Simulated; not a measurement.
## Run report: Si₃₂C (charge +2), single-point calculation (part 1 of 2)

System: Si₃₂C (defect cell, 33 atoms in the cell, total charge +2).
Method: DFT, PBE, plane waves, PAW, spin-polarised.

The structure derives from a Materials Project entry. Figures and captions count atoms from 1; the log counts them from 0 in places.

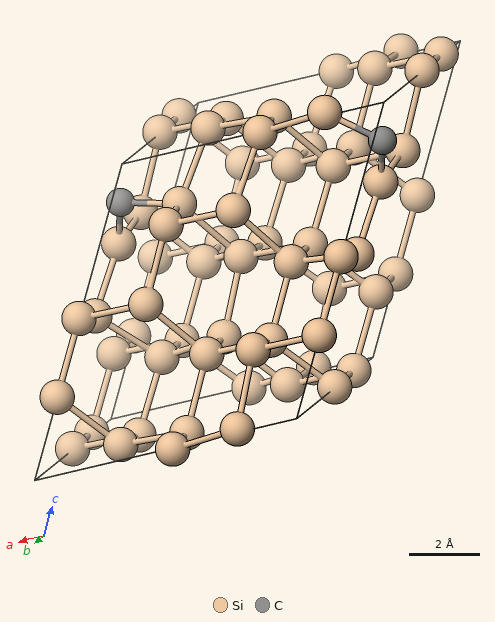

The structure as given in the input (ball-and-stick view of the cell of the calculation, seen at an oblique angle).

**Input**
```yaml
crystal:
  lattice:
    - [5.4700937543, 5.4700937543, -5.4700937543]
    - [-5.4700937543, 5.4700937543, 5.4700937543]
    - [5.4700937543, -5.4700937543, 5.4700937543]
  atoms:
    - { symbol: Si, position: [0.4915257935, 0.7563687816, 1.0044046855] }
    - { symbol: Si, position: [0.2532097611, 0.7613225041, 0.2515070203] }
    - { symbol: Si, position: [0.0008936762, 0.7466207662, 0.4711819824] }
    - { symbol: Si, position: [0.492323648, 1.0052995831, 0.7555623597] }
    - { symbol: Si, position: [0.7719155593, 0.788546293, 0.7888092303], spin: 0.091 }
    - { symbol: Si, position: [0.2265343923, 1.0168100409, 1.0151644652], spin: 0.091 }
    - { symbol: Si, position: [-0.0008375102, 0.0106629071, 0.2652176254], spin: 0.091 }
    - { symbol: Si, position: [0.506119009, 0.2631938356, 0.5114600864] }
    - { symbol: Si, position: [0.7452488511, -0.0017330358, 0.5066261568] }
    - { symbol: Si, position: [0.2533396002, 0.2534569743, 0.7608972473] }
    - { symbol: Si, position: [-0.0007294321, 0.2659767373, 0.0099610813], spin: 0.091 }
    - { symbol: Si, position: [0.5068946094, 0.512824093, 0.2633172206] }
    - { symbol: Si, position: [0.7384832992, 0.2458997536, 0.2451471461] }
    - { symbol: Si, position: [0.2599607171, 0.5066148005, 0.5058944521] }
    - { symbol: Si, position: [-0.0024553077, 0.4703005529, 0.7442184258] }
    - { symbol: Si, position: [0.7450948073, 0.5074946995, -0.0014120497] }
    - { symbol: Si, position: [0.2567526586, 0.4995514131, 0.752080977] }
    - { symbol: Si, position: [-0.0011967764, 0.5136143652, 0.0061587801] }
    - { symbol: Si, position: [0.7416540694, 0.4952684321, 0.241262047] }
    - { symbol: Si, position: [0.2583696079, 0.7530022964, 0.4981114311] }
    - { symbol: Si, position: [0.5256165888, 0.5230932622, 0.5226709941] }
    - { symbol: Si, position: [-0.0007772562, 0.6886697062, 0.6878979812], spin: 0.091 }
    - { symbol: Si, position: [0.7464194778, 0.7631782919, 0.0183232861], spin: 0.091 }
    - { symbol: Si, position: [0.2512714811, 0.0155295661, 0.2695884768], spin: 0.091 }
    - { symbol: Si, position: [0.4992330154, 0.7549600526, 0.2542259322] }
    - { symbol: Si, position: [-0.000354109, 0.0073151806, 0.5133143044] }
    - { symbol: Si, position: [0.7471555313, 0.018216402, 0.7627338649], spin: 0.091 }
    - { symbol: Si, position: [0.252028785, 0.2717954426, 0.015237518], spin: 0.091 }
    - { symbol: Si, position: [0.4728368528, -0.0029776278, -0.0040373189] }
    - { symbol: Si, position: [-0.0007805325, 0.2574635336, 0.2567195538], spin: 0.091 }
    - { symbol: Si, position: [0.7400943067, 0.2397126256, 0.4931374044] }
    - { symbol: Si, position: [0.4992109673, 0.2551221445, 0.7543852836] }
    - { symbol: C, position: [-0.0007897557, -0.1495460357, -0.1502194907], spin: 0.091 }
  host:
    lattice:
      - [0.0, 2.7350468771, 2.7350468771]
      - [2.7350468771, 0.0, 2.7350468771]
      - [2.7350468771, 2.7350468771, 0.0]
    atoms:
      - { symbol: Si, position: [0.75, 0.75, 0.75] }
      - { symbol: Si, position: [0.5, 0.5, 0.5] }
total_charge: 2
basis:
  ecutwfc: 420
  xc_grid: 2
kpoints:
  mp_grid: { grid: [2, 2, 2], shift: [0.5, 0.5, 0.5] }
hamiltonian:
  xc: pbe
scf:
  occupations: { method: gaussian, width: 0.01 }
output:
  forces: true
  eigenvalues: true
magnetization:
  spin_polarized: true
```

Launched with:
```bash
dft run input.yaml --threads 4 --pin off --max-ram 8192MiB --backend cpu --events-out ev --progress --plain --runs-dir out
```

**The program's output**
```
Engine: dft, x86_64-unknown-linux-gnu
Pseudopotentials: kind: paw
Pseudopotential: Si, paw, valence charge 4, recommended cutoff 420 eV (normal), Si.paw
Pseudopotential: C, paw, valence charge 4, recommended cutoff 420 eV (normal), C.paw
Functional definition: PBE
  parameter kappa = 0.804
  parameter beta = 0.06672455060314922
  exchange = pbe_x(kappa = kappa, mu = beta*pi^2/3)
  correlation = pbe_c(beta = beta)
Crystal: 33 atoms, lattice volume = 654.703 Å³
Basis set: ecut = 420 eV, 12839 PW (Γ), exchange–correlation on 128×128×128 points (8 copies of the dense FFT grid, shifted against one another)
Bands: 99, of which v1, the nominal top of the filled ones, is band 65 counted from 1 (64 counted from 0)
Symmetry: 1 space group operations
Space group: P1 (ITA 1), of the structure as read, at distance tolerance 8.7e-5 Å
Magnetic group: BNS 1.1 (UNI 1), of the structure as read, at distance tolerance 8.7e-5 Å
k-points: 4 of 8 (time reversal used)
Non-local potential: Si, projectors of the file, l = 0: 2, l = 1: 2, l = 2: 2
Non-local potential: C, projectors of the file, l = 0: 2, l = 1: 2, l = 2: 1
PAW form: soft (Blöchl's): semilocal exchange-correlation on the pseudo side does not see the compensation charge
PAW one-centre angular grid: Si, 110 points (default); XC on 64 Gauss nodes
PAW one-centre angular grid: C, 110 points (default); XC on 64 Gauss nodes
Initial density: superposition of atomic densities (chi_scale 0.1, normalization cell, long waves kept (reshape's long-wave potential 0.16 eV rms))
Starting moments: Σ|m| = 1.001 μB on 11 of 33 sites
Initial wavefunctions: pseudopotential atomic-orbital guess
Functional: x = pbe(κ = 0.804, μ = 0.2195149727645171), c = pbe(β = 0.06672455060314922)
SCF iter   1: F=—  HF=-20609.660545 eV  |F-HF|=—  |Δ(HF+E_count)|=         —  Δρ=2.54e-2 (↑2.48e-2 ↓2.54e-2)  dr2=1.79e1  dr2_m=1.13e-2  M=0.000 μB ∫|m|=0.194 μB  β_m=0.30  ethr=3.10e-3  ⟨swp⟩=6.2  Hψ=3720  notcnv=0  defer=129
preconditioner: auto → Resta (q_TF=auto, 2.084 Å⁻¹)  ε∞=5.2  [insulator: Δε(μ)=0.176 eV  Ē_g=8.085 eV  σ=0.010 eV  W_gap=1.00  n_scr=86 (ndim 8)  ℏωp=16.5 eV  f_vac=0.000  D(μ)=0.00/eV (n_scr^D=0)  ε∞_Penn≈5.2]
spin=Collinear: Resta preconditioning applied to the charge; magnetization (m = ρ↑ − ρ↓) channel mixes plain (no charge-response kernel on spin).
SCF iter   2: F=—  HF=-20607.455519 eV  |F-HF|=—  |Δ(HF+E_count)|=    2.21e0  Δρ=1.82e-2 (↑1.78e-2 ↓1.82e-2)  dr2=8.94e0  dr2_m=6.02e-3  M=0.000 μB ∫|m|=0.145 μB  β_m=0.30  ethr=3.10e-3  ⟨swp⟩=3.0  Hψ=1464  notcnv=0  defer=162
SCF iter   3: F=—  HF=-20605.519410 eV  |F-HF|=—  |Δ(HF+E_count)|=    1.94e0  Δρ=5.86e-3 (↑5.63e-3 ↓5.86e-3)  dr2=9.88e-1  dr2_m=3.06e-3  M=0.000 μB ∫|m|=0.118 μB  β_m=0.30  ethr=3.10e-3  ⟨swp⟩=3.0  Hψ=1198  notcnv=0  defer=162
SCF iter   4: F=—  HF=-20605.380666 eV  |F-HF|=—  |Δ(HF+E_count)|=   1.39e-1  Δρ=2.15e-3 (↑2.04e-3 ↓2.15e-3)  dr2=2.01e-1  dr2_m=1.62e-3  M=0.000 μB ∫|m|=0.093 μB  β_m=0.30  ethr=7.60e-4  ⟨swp⟩=2.8  Hψ=998  notcnv=0  defer=214
SCF iter   5: F=—  HF=-20605.401403 eV  |F-HF|=—  |Δ(HF+E_count)|=   2.07e-2  Δρ=9.21e-4 (↑8.92e-4 ↓9.21e-4)  dr2=1.76e-2  dr2_m=8.69e-4  M=0.000 μB ∫|m|=0.073 μB  β_m=0.30  ethr=1.55e-4  ⟨swp⟩=3.0  Hψ=1210  notcnv=0  defer=214
SCF iter   6: F=—  HF=-20605.408620 eV  |F-HF|=—  |Δ(HF+E_count)|=   7.22e-3  Δρ=7.01e-4 (↑6.87e-4 ↓7.01e-4)  dr2=8.68e-3  dr2_m=4.76e-4  M=0.000 μB ∫|m|=0.058 μB  β_m=0.30  ethr=1.36e-5  ⟨swp⟩=2.0  Hψ=944  notcnv=0  defer=236
SCF iter   7: F=—  HF=-20605.421303 eV  |F-HF|=—  |Δ(HF+E_count)|=   1.27e-2  Δρ=2.45e-4 (↑2.45e-4 ↓2.43e-4)  dr2=4.18e-4  dr2_m=2.65e-4  M=0.000 μB ∫|m|=0.046 μB  β_m=0.30  ethr=6.67e-6  ⟨swp⟩=3.0  Hψ=1132  notcnv=0  defer=236
Mixer restart at iter 7: flushing history
spin-set hold released at iteration 7 (site moments contracting): the magnetisation degrees of freedom join the quasi-Newton model from the next iteration; the mixer history was flushed
SCF iter   8: F=—  HF=-20605.421553 eV  |F-HF|=—  |Δ(HF+E_count)|=   2.49e-4  Δρ=1.83e-4 (↑1.81e-4 ↓1.83e-4)  dr2=1.93e-4  dr2_m=1.50e-4  M=0.000 μB ∫|m|=0.037 μB  β_m=0.65  ethr=3.22e-7  ⟨swp⟩=1.5  Hψ=707  notcnv=0  defer=236
SCF iter   9: F=—  HF=-20605.421970 eV  |F-HF|=—  |Δ(HF+E_count)|=   4.18e-4  Δρ=3.82e-5 (↑3.82e-5 ↓2.66e-5)  dr2=9.01e-6  dr2_m=5.26e-6  M=0.000 μB ∫|m|=0.011 μB  β_m=0.80  ethr=1.49e-7  ⟨swp⟩=2.0  Hψ=1076  notcnv=0  defer=236
SCF iter  10: F=—  HF=-20605.422185 eV  |F-HF|=—  |Δ(HF+E_count)|=   2.15e-4  Δρ=2.72e-5 (↑7.26e-6 ↓2.72e-5)  dr2=1.10e-5  dr2_m=1.32e-6  M=0.000 μB ∫|m|=0.005 μB  β_m=0.78  ethr=6.93e-9  ⟨swp⟩=2.1  Hψ=1077  notcnv=0  defer=236
SCF iter  11: F=—  HF=-20605.422188 eV  |F-HF|=—  |Δ(HF+E_count)|=   2.69e-6  Δρ=1.47e-5 (↑1.47e-5 ↓5.61e-6)  dr2=2.00e-6  dr2_m=5.22e-7  M=0.000 μB ∫|m|=0.003 μB  β_m=0.82  ethr=6.93e-9  ⟨swp⟩=2.0  Hψ=1069  notcnv=0  defer=236
SCF iter  12: F=—  HF=-20605.422189 eV  |F-HF|=—  |Δ(HF+E_count)|=   1.11e-6  Δρ=5.06e-6 (↑4.61e-6 ↓5.06e-6)  dr2=5.98e-8  dr2_m=1.37e-7  M=0.000 μB ∫|m|=0.002 μB  β_m=0.91  ethr=7.69e-11  ⟨swp⟩=14.9  Hψ=5834  notcnv=0
SCF iter  13: F=—  HF=-20605.422189 eV  |F-HF|=—  |Δ(HF+E_count)|=   3.38e-7  Δρ=2.18e-6 (↑2.18e-6 ↓1.53e-6)  dr2=1.44e-8  dr2_m=1.96e-8  M=0.000 μB ∫|m|=0.001 μB  β_m=0.95  ethr=4.60e-11  ⟨swp⟩=4.9  Hψ=2660  notcnv=0
SCF iter  14: F=—  HF=-20605.422189 eV  |F-HF|=—  |Δ(HF+E_count)|=   5.57e-8  Δρ=5.33e-7 (↑4.48e-7 ↓5.33e-7)  dr2=1.86e-9  dr2_m=1.26e-9  M=0.000 μB ∫|m|=0.000 μB  β_m=0.98  ethr=1.11e-11  ⟨swp⟩=4.9  Hψ=2614  notcnv=0
SCF iter  15: F=-20605.422189 eV  HF=-20605.422189 eV  |F-HF|=4.00e-11  |Δ(HF+E_count)|=   5.20e-9  Δρ=9.69e-8 (↑9.69e-8 ↓8.08e-8)  dr2=2.31e-10  dr2_m=2.93e-11  M=0.000 μB ∫|m|=0.000 μB  ethr=1.43e-12  ⟨swp⟩=3.0  Hψ=1863  notcnv=0
SCF 1 converged in 15 iterations: F = -20605.422189 eV  dr2 = 2.31e-10
  greatest PAW one-centre occupation: 0.673 electrons in one spin orbital (limit 2), on the C atom at site 32 (counted from 0), in its partial waves of l = 0
```

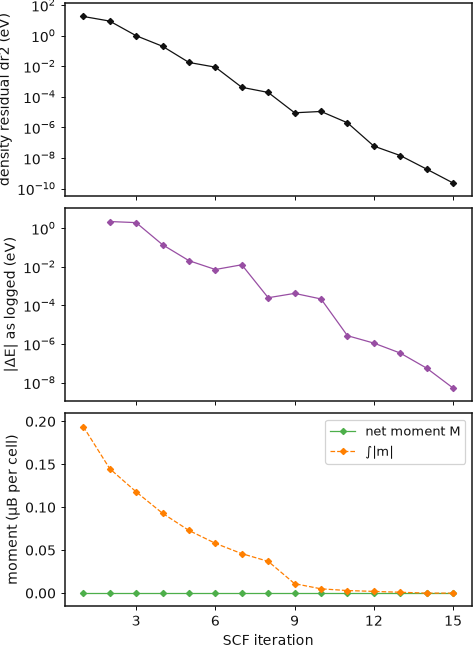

Convergence of the self-consistent field: density residual dr2, size of the energy change and magnetic moment against the SCF iteration. The residual falls almost steadily, with no more than small rises. The net moment stays at 0.0 μB per cell, and ∫|m| falls to zero.

```
WARN: the starting moments were not kept: the SCF closed with an absolute magnetisation of 2.4e-5 μB, where they sum to 1.001 μB in size (11 sites). That is at most 0.1 of that sum. Measured as dr2_m measures the in/out step, that magnetisation stands 5.3e-11 eV from none, at or under the dr2_threshold of 1.0e-7 eV: it is no larger than a step whose dr2_m would equal this threshold. The system may hold no moment; this SCF shows only that its start led to no more than that. To try another start: raise the starting moments (crystal.atoms[].spin, magnetization.per_species, magnetization.initial_magnetization, or on a non-collinear deck that types none of these the spinor_matrix: blocks that start its atoms; where the total moment is fixed, keep their sum and leave initial_magnetization as it is; typed ones take the place of any that the run laid by itself, positive ones on a crystal's lanthanoids without a Hubbard term where scf.initial_density.shell_occupations: [] is typed) or, if the notice of its spin-set hold's release reads "site moments contracting" or "site moments show no strong build", lengthen the hold (scf.mixing.spin_hold: { on: { confirm: 4 } }). Each may lead to a state that holds a moment. A second SCF, from the converged charge density, with the starting moments and any scf.initial_density.shell_occupations laid on it anew, would have followed, and was not run: the deck does not ask for one (magnetization.retry_lost_moments is false, the default). To let it run, set magnetization.retry_lost_moments: true and run the deck again, where that key's refused combinations let it; where memory then withholds it, that run's warning says so.
SCF converged after 15 iterations
Magnetization: 0.0000 μB (65.0000 up, 65.0000 down)
Absolute magnetization: 0.0000 μB (∫|ρ↑−ρ↓|, with the PAW one-centre terms)
Spin contamination: 0.0000 ħ² per cell (⟨S²⟩ above its minimum at these occupations)
```

Timing: the run behind this (33 atoms in its input) took 29 s of wall time on 4 threads of Intel Xeon Platinum 8259CL (Skylake/Cascade Lake), with a peak memory of 1.7 GiB. The machine was shared with other jobs. The program was a development build.
